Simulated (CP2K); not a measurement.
# C4H8 (trans-2-butene), step by step, part 2 of 2

CP2K 2026.2.

## (3) A short trajectory at AM1 (NVE dynamics) (run 2)

Contents of molecule.pdb:

```
HETATM    1 C    MOL A   1       9.092  11.497   9.563  1.00  0.00           C
HETATM    2 C    MOL A   1       9.787  10.226   9.279  1.00  0.00           C
HETATM    3 C    MOL A   1      11.116  10.081   9.331  1.00  0.00           C
HETATM    4 C    MOL A   1      11.809   8.810   9.046  1.00  0.00           C
HETATM    5 H    MOL A   1       7.986  11.377   9.462  1.00  0.00           H
HETATM    6 H    MOL A   1       9.312  11.847  10.603  1.00  0.00           H
HETATM    7 H    MOL A   1       9.422  12.297   8.853  1.00  0.00           H
HETATM    8 H    MOL A   1       9.139   9.375   9.014  1.00  0.00           H
HETATM    9 H    MOL A   1      11.765  10.932   9.596  1.00  0.00           H
HETATM   10 H    MOL A   1      11.610   8.476   7.997  1.00  0.00           H
HETATM   11 H    MOL A   1      12.914   8.921   9.172  1.00  0.00           H
HETATM   12 H    MOL A   1      11.460   8.002   9.737  1.00  0.00           H
END
```

Contents of job.inp:

```
&FORCE_EVAL
   METHOD QUICKSTEP
   &DFT
      CHARGE 0
      MULTIPLICITY 1
      &QS
         METHOD AM1
         EPS_DEFAULT 1.0E-10
         &SE
            &COULOMB
               CUTOFF [angstrom] 50
               RC_RANGE [angstrom] 0
            &END COULOMB
            &EXCHANGE
               CUTOFF [angstrom] 50
               RC_RANGE [angstrom] 0
            &END EXCHANGE
         &END SE
      &END QS
      ! isolated system
      &POISSON
         PERIODIC NONE
         POISSON_SOLVER ANALYTIC
      &END POISSON
      &SCF
         SCF_GUESS ATOMIC
         EPS_SCF 1.0E-07
         MAX_SCF 100
         ADDED_MOS 2
         &DIAGONALIZATION
            ALGORITHM STANDARD
         &END DIAGONALIZATION
         &MIXING
            METHOD DIRECT_P_MIXING
            ALPHA 0.4
         &END MIXING
      &END SCF
      &PRINT
         &MOMENTS
            PERIODIC F
            REFERENCE COM
            MAX_MOMENT 1
         &END MOMENTS
         &MULLIKEN OFF
         &END MULLIKEN
         &HIRSHFELD OFF
         &END HIRSHFELD
      &END PRINT
   &END DFT
   &SUBSYS
      ! vacuum box
      &CELL
         ABC [angstrom] 20.9 20.3 18.6
         PERIODIC NONE
      &END CELL
      &TOPOLOGY
         COORD_FILE_NAME molecule.pdb
         COORD_FILE_FORMAT PDB
         CONN_FILE_FORMAT OFF
         &CENTER_COORDINATES
         &END CENTER_COORDINATES
      &END TOPOLOGY
   &END SUBSYS
&END FORCE_EVAL

! ionic moves
&MOTION
   &MD
      ENSEMBLE NVE
      STEPS 50
      TIMESTEP 0.5
      TEMPERATURE 800
   &END MD
   &PRINT
      &TRAJECTORY
         &EACH
            MD 1
         &END EACH
      &END TRAJECTORY
      &FORCES ON
         &EACH
            MD 1
         &END EACH
      &END FORCES
      &RESTART OFF
      &END RESTART
      &RESTART_HISTORY OFF
      &END RESTART_HISTORY
   &END PRINT
&END MOTION

&GLOBAL
   PROJECT_NAME job
   RUN_TYPE MD
   PRINT_LEVEL LOW
   SEED 9705
&END GLOBAL
```

Run with:

```
OMP_NUM_THREADS=1 cp2k.psmp job.inp > job.out
```

The program printed:

```text
CP2K| version string:                                       CP2K version 2026.2
 CP2K| Input file name                                                   job.inp

 GLOBAL| Basis set file name                                           BASIS_SET
 GLOBAL| Potential file name                                           POTENTIAL
 GLOBAL| Coordinate file name                                       molecule.pdb
 GLOBAL| Method name                                                        CP2K
 GLOBAL| Project name                                                        job
 GLOBAL| Run type                                                             MD
 GLOBAL| FFT library                                                       FFTW3
 GLOBAL| Diagonalization library                                       ScaLAPACK
 GLOBAL| Global print level                                                  LOW
 GLOBAL| Total number of message passing processes                             1
 GLOBAL| Number of threads for this process                                    1
 GLOBAL| CPU model name                                                  UNKNOWN

                                   2008 - 2015

 SEMIEMPIRICAL|                             Coulomb Integral cutoff/taper values
 SEMIEMPIRICAL| Cutoff [a.u.]                                             94.486
 SEMIEMPIRICAL| Taper  [a.u.]                                             94.486
 SEMIEMPIRICAL| Range  [a.u.]                                              0.000

 SEMIEMPIRICAL|                            Exchange Integral cutoff/taper values
 SEMIEMPIRICAL| Cutoff [a.u.]                                             94.486
 SEMIEMPIRICAL| Taper  [a.u.]                                             94.486
 SEMIEMPIRICAL| Range  [a.u.]                                              0.000

 TOTAL NUMBERS AND MAXIMUM NUMBERS

  Total number of            - Atomic kinds:                                   2
                             - Atoms:                                         12
                             - Shell sets:                                    16
                             - Shells:                                        16
                             - Primitive Cartesian functions:                 96
                             - Cartesian basis functions:                     24
                             - Spherical basis functions:                     24

  Maximum angular momentum of the orbital basis functions:                     1

 SCF PARAMETERS         Density guess:                                    ATOMIC
                        --------------------------------------------------------
                        max_scf:                                             100
                        max_scf_history:                                       0
                        max_diis:                                              4
                        --------------------------------------------------------
                        eps_scf:                                        1.00E-07
                        eps_scf_history:                                0.00E+00
                        eps_diis:                                       1.00E-01
                        eps_eigval:                                     1.00E-05
                        --------------------------------------------------------
                        level_shift [a.u.]:                             0.000000
                        added MOs                                         2    0
                        --------------------------------------------------------
                        Mixing method:                           DIRECT_P_MIXING
                        --------------------------------------------------------
                        No outer SCF

 MD_PAR| Molecular dynamics protocol (MD input parameters)
 MD_PAR| Ensemble type                                                       NVE
 MD_PAR| Number of time steps                                                 50
 MD_PAR| Time step [fs]                                                 0.500000
 MD_PAR| Temperature [K]                                              800.000000
 MD_PAR| Temperature tolerance [K]                                      0.000000
 MD_PAR| Print MD information every                                    1 step(s)
 MD_PAR| File type   Print frequency [steps]                          File names
 MD_PAR| Coordinates          1                                    job-pos-1.xyz
 MD_PAR| Velocities           1                                    job-vel-1.xyz
 MD_PAR| Energies             1                                       job-1.ener
 MD_PAR| Dump                20                                    job-1.restart

 ROT| Rotational analysis information
 ROT| Principal axes and moments of inertia [a.u.]
 ROT|                           1                   2                   3
 ROT| Eigenvalues      9.85879297326E+04   8.59189654704E+05   9.14788352360E+05
 ROT|      x             -0.737792281097      0.671878451176     -0.065129845684
 ROT|      y              0.663695643248      0.704416923836     -0.251604631409
 ROT|      z              0.123169164514      0.228858349768      0.965636169918
 ROT| Number of rotovibrational vectors                                        6

[... 46 lines left out ...]
  *** SCF run converged in    15 steps ***
[... 57 lines left out ...]
  *** SCF run converged in    11 steps ***
[... 60 lines left out ...]
  *** SCF run converged in    10 steps ***
[... 60 lines left out ...]
  *** SCF run converged in    10 steps ***
[... 60 lines left out ...]
  *** SCF run converged in    10 steps ***
[... 60 lines left out ...]
  *** SCF run converged in    10 steps ***
[... 60 lines left out ...]
  *** SCF run converged in    10 steps ***
[... 60 lines left out ...]
  *** SCF run converged in    10 steps ***
[... 60 lines left out ...]
  *** SCF run converged in    10 steps ***
[... 60 lines left out ...]
  *** SCF run converged in    10 steps ***
[... 60 lines left out ...]
  *** SCF run converged in    10 steps ***
[... 60 lines left out ...]
  *** SCF run converged in    10 steps ***
[... 60 lines left out ...]
  *** SCF run converged in    10 steps ***
[... 60 lines left out ...]
  *** SCF run converged in    10 steps ***
[... 60 lines left out ...]
  *** SCF run converged in    10 steps ***
[... 60 lines left out ...]
  *** SCF run converged in    10 steps ***
[... 60 lines left out ...]
  *** SCF run converged in    10 steps ***
[... 60 lines left out ...]
  *** SCF run converged in    10 steps ***
[... 60 lines left out ...]
  *** SCF run converged in    10 steps ***
[... 60 lines left out ...]
  *** SCF run converged in    10 steps ***
[... 60 lines left out ...]
  *** SCF run converged in    10 steps ***
[... 60 lines left out ...]
  *** SCF run converged in    10 steps ***
[... 56 lines left out ...]
  *** SCF run converged in    10 steps ***
[... 60 lines left out ...]
  *** SCF run converged in    10 steps ***
[... 60 lines left out ...]
  *** SCF run converged in    10 steps ***
[... 60 lines left out ...]
  *** SCF run converged in    10 steps ***
[... 60 lines left out ...]
  *** SCF run converged in    10 steps ***
[... 60 lines left out ...]
  *** SCF run converged in    10 steps ***
[... 60 lines left out ...]
  *** SCF run converged in    10 steps ***
[... 60 lines left out ...]
  *** SCF run converged in    10 steps ***
[... 60 lines left out ...]
  *** SCF run converged in    10 steps ***
[... 60 lines left out ...]
  *** SCF run converged in    10 steps ***
[... 60 lines left out ...]
  *** SCF run converged in    10 steps ***
[... 60 lines left out ...]
  *** SCF run converged in    10 steps ***
[... 60 lines left out ...]
  *** SCF run converged in    10 steps ***
[... 60 lines left out ...]
  *** SCF run converged in    10 steps ***
[... 60 lines left out ...]
  *** SCF run converged in    10 steps ***
[... 60 lines left out ...]
  *** SCF run converged in    10 steps ***
[... 60 lines left out ...]
  *** SCF run converged in    10 steps ***
[... 60 lines left out ...]
  *** SCF run converged in    10 steps ***
[... 60 lines left out ...]
  *** SCF run converged in    10 steps ***
[... 60 lines left out ...]
  *** SCF run converged in    10 steps ***
[... 60 lines left out ...]
  *** SCF run converged in    10 steps ***
[... 60 lines left out ...]
  *** SCF run converged in    10 steps ***
[... 1 line left out ...]
  Core-core repulsion energy [eV]:                           1512.12785957660799
  Core Hamiltonian energy [eV]:                              -936.82958811102799
  Two-electron integral energy [eV]:                        -2394.10308162548517
  Electronic energy [eV]:                                   -2133.88112892377012

  Total energy [eV]:                                         -621.75326934716259

  Atomic reference energy [eV]:                               622.15140778593275
  Heat of formation [kcal/mol]:                                 9.18129123841010

 SE_DIPOLE| Dipole type                                             non-periodic
 SE_DIPOLE| Moment [a.u.]          -0.03406474       0.02385524      -0.04198863
 SE_DIPOLE| Moment [Debye]         -0.08658392       0.06063397      -0.10672444
 SE_DIPOLE| Derivative [a.u.]      -0.00001316      -0.00023329      -0.00029665

 ENERGY| Total FORCE_EVAL ( QS ) energy [hartree]            -22.849013215377489

 MD| ***************************************************************************
 MD| Step number                                                              49
 MD| Time [fs]                                                         24.500000
 MD| Conserved quantity [hartree]                            -0.228291637737E+02
 MD| ---------------------------------------------------------------------------
 MD|                                          Instantaneous             Averages
 MD| CPU time per MD step [s]                      0.027989             0.028719
 MD| Energy drift per atom [K]           0.496411480709E+01   0.356234178165E+01
 MD| Potential energy [hartree]         -0.228490132154E+02  -0.228503623445E+02
 MD| Kinetic energy [hartree]            0.198494416675E-01   0.211455438863E-01
 MD| Temperature [K]                             417.863364           445.148445
 MD| ***************************************************************************
 MD| Estimated peak process memory after this step [MiB]                     141

 --------------------------
 MD STEP:           50 / 50
 --------------------------

 Extrapolation method: ASPC

 Number of electrons:                                                         24
 Number of occupied orbitals:                                                 12
 Number of molecular orbitals:                                                14

 Number of orbital functions:                                                 24
 Number of independent orbital functions:                                     24

 SCF WAVEFUNCTION OPTIMIZATION

  Step     Update method      Time    Convergence         Total energy    Change
  ------------------------------------------------------------------------------
     1 P_Mix/Diag. 0.40E+00    0.0     0.00144299       -22.8509774701 -2.29E+01
     2 P_Mix/Diag. 0.40E+00    0.0     0.00104145       -22.8509855423 -8.07E-06
     3 DIIS/Diag.  0.84E-04    0.0     0.00110640       -22.8509914342 -5.89E-06
     4 DIIS/Diag.  0.38E-04    0.0     0.00008892       -22.8510034088 -1.20E-05
     5 DIIS/Diag.  0.63E-04    0.0     0.00006090       -22.8510033342  7.46E-08
     6 DIIS/Diag.  0.46E-04    0.0     0.00016139       -22.8510033887 -5.45E-08
     7 DIIS/Diag.  0.11E-05    0.0     0.00000229       -22.8510034491 -6.04E-08
     8 DIIS/Diag.  0.57E-06    0.0     0.00000210       -22.8510034491 -8.12E-12
     9 DIIS/Diag.  0.93E-07    0.0     0.00000022       -22.8510034491 -2.81E-12
    10 DIIS/Diag.  0.40E-07    0.0     0.00000006       -22.8510034491 -6.39E-14

  *** SCF run converged in    10 steps ***

  Core-core repulsion energy [eV]:                           1512.09798766589552
  Core Hamiltonian energy [eV]:                              -936.79031884763936
  Two-electron integral energy [eV]:                        -2394.23019036025516
  Electronic energy [eV]:                                   -2133.90541402776716

  Total energy [eV]:                                         -621.80742636187153

  Atomic reference energy [eV]:                               622.15140778593275
  Heat of formation [kcal/mol]:                                 7.93240071133200

 SE_DIPOLE| Dipole type                                             non-periodic
 SE_DIPOLE| Moment [a.u.]          -0.03490607       0.02214649      -0.04623778
 SE_DIPOLE| Moment [Debye]         -0.08872237       0.05629076      -0.11752469
 SE_DIPOLE| Derivative [a.u.]       0.00000887      -0.00026248      -0.00027439

 ENERGY| Total FORCE_EVAL ( QS ) energy [hartree]            -22.851003449133778

 MD| ***************************************************************************
 MD| Step number                                                              50
 MD| Time [fs]                                                         25.000000
 MD| Conserved quantity [hartree]                            -0.228291904672E+02
 MD| ---------------------------------------------------------------------------
 MD|                                          Instantaneous             Averages
 MD| CPU time per MD step [s]                      0.028398             0.028712
 MD| Energy drift per atom [K]           0.426168703665E+01   0.357632868675E+01
 MD| Potential energy [hartree]         -0.228510034491E+02  -0.228503751666E+02
 MD| Kinetic energy [hartree]            0.218129819153E-01   0.211588926468E-01
 MD| Temperature [K]                             459.199112           445.429458
 MD| ***************************************************************************
 MD| Estimated peak process memory after this step [MiB]                     141

 MEMORY| Estimated peak process memory [MiB]                                 141

 -------------------------------------------------------------------------------
 -                                                                             -
 -                                T I M I N G                                  -
 -                                                                             -
 -------------------------------------------------------------------------------
 SUBROUTINE                       CALLS  ASD         SELF TIME        TOTAL TIME
                                MAXIMUM       AVERAGE  MAXIMUM  AVERAGE  MAXIMUM
 CP2K                                 1  1.0    0.003    0.003    1.452    1.452
 qs_mol_dyn_low                       1  2.0    0.006    0.006    1.442    1.442
 qs_forces                           51  4.0    0.003    0.003    1.268    1.268
 velocity_verlet                     50  3.0    0.008    0.008    1.244    1.244
 qs_energies                         51  5.0    0.002    0.002    1.137    1.137
 scf_env_do_scf                      51  6.0    0.002    0.002    0.997    0.997
 scf_env_do_scf_inner_loop          516  7.0    0.032    0.032    0.995    0.995
 qs_scf_new_mos                     516  8.0    0.005    0.005    0.659    0.659
 calculate_dm_sparse                566  9.0    0.003    0.003    0.451    0.451
 cp_dbcsr_plus_fm_fm_t              566 10.0    0.006    0.006    0.446    0.446
 dbcsr_multiply_generic             566 11.0    0.021    0.021    0.339    0.339
 rebuild_ks_matrix                  567  8.7    0.001    0.001    0.288    0.288
 build_se_fock_matrix               567  9.7    0.006    0.006    0.287    0.287
 qs_ks_update_qs_env                516  8.0    0.003    0.003    0.246    0.246
 build_fock_matrix_coulomb          567 10.7    0.080    0.080    0.202    0.202
 -------------------------------------------------------------------------------

 -------------------------------------------------------------------------------
```

It took 1.8 s on 1 thread of Arm Neoverse N1, shared host; peak memory 0.14 GiB.

The path in brief:

```tsv
step	potential energy change (eV)	largest force (eV/Å)	temperature (K)
0	0.0000	0.0855	800
3	0.2229	3.1899	630
6	0.5247	5.1004	398
9	0.5916	5.9939	345
12	0.6286	5.7733	317
15	0.6288	4.3368	317
18	0.4518	2.1551	453
21	0.2652	2.6918	596
24	0.3758	5.6746	511
27	0.5558	7.1209	375
30	0.4536	6.0057	452
33	0.3415	3.0156	537
36	0.4309	2.2386	469
39	0.5426	3.7552	384
42	0.5149	5.6053	404
45	0.5013	6.2681	415
48	0.5284	5.6634	395
50	0.4449	4.5325	459
```

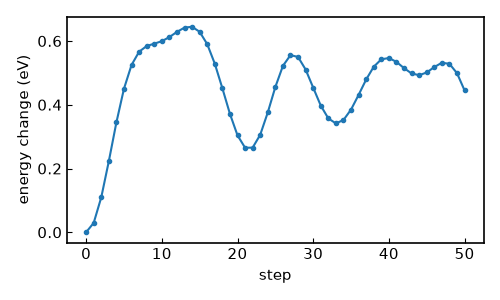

Energy along the run.

## (4) What came out

The summary covers parts 1 to 2.

```
                                      quantity          value
           run 1, AM1: total energy at the end   -22.86736 Eh
                     run 1, AM1: dipole moment         0.00 D
                 run 1, AM1: heat of formation  -2.3 kcal/mol
run 2, AM1: potential energy of the last frame   -22.85100 Eh
```

**Reading.** The optimisation (run 1, AM1) took 9 steps. At AM1: The measured heat of formation at 298 K is -2.7 kcal/mol (Active Thermochemical Tables); the method is off by +0.3 kcal/mol. The run spans only 25 fs, so it is not equilibrated: the temperature averages 432 K over its second half, against 800 K at the start, as kinetic energy flows into the vibrations of a start near a minimum.
